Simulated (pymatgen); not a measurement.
# NiAsSe seen with X-rays and with neutrons

NiAsSe, cubic, space group P2₁3 (No. 198), a = 5.847 Å. Both patterns were computed from this one structure by kinematic theory, for Co Kα radiation (1.7903 Å) and neutrons of 1.1545 Å (nuclear scattering alone). The axis Q = 4π sin θ/λ doesn’t depend on the wavelength, so lines of the same planes stand at the same place.

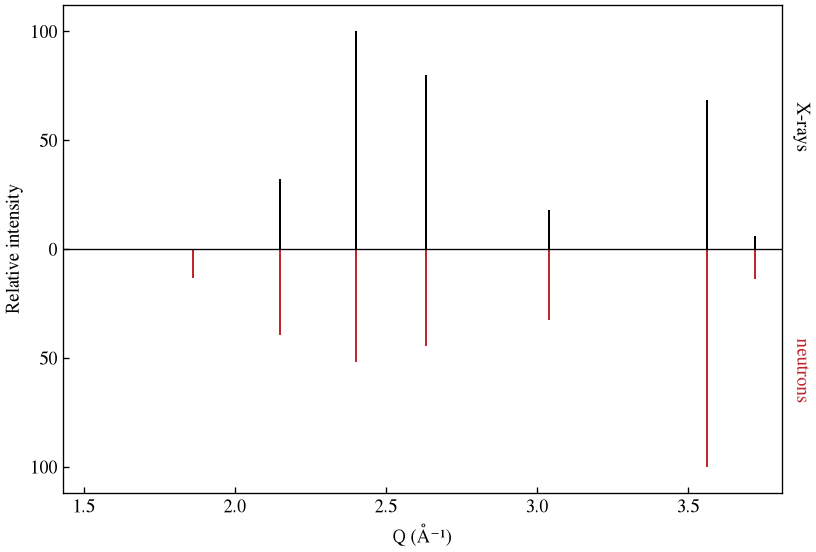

In the range that both cover, (210) (d = 2.615 Å) is the strongest line with X-rays and (311) (d = 1.763 Å) with neutrons. (311) goes from 69 % with X-rays to 100 % with neutrons. (210) goes from 100 % with X-rays to 52 % with neutrons. X-rays scatter from electrons, so Se with 34 of them outweighs Ni with 28, and the atoms' scattering falls off towards high Q. Neutrons scatter from nuclei, without such a fall-off, and with scattering lengths that have nothing to do with the number of electrons: 8.0 fm for Se, 6.6 fm for As and 10.3 fm for Ni. The X-ray pattern was computed with a B factor of 0.2 Å², the neutron pattern with B factors of 1.3 to 1.4 Å². Both patterns are scaled to their strongest line in the range shown; lines under about 0.5 % are missing.

Run times and hardware (pymatgen, NiAsSe), all on 1 thread of Arm Neoverse V2, shared host:

| run | wall time |
| --- | --- |
| X-ray powder pattern | 1.1 s |
| neutron powder pattern | 1.1 s |
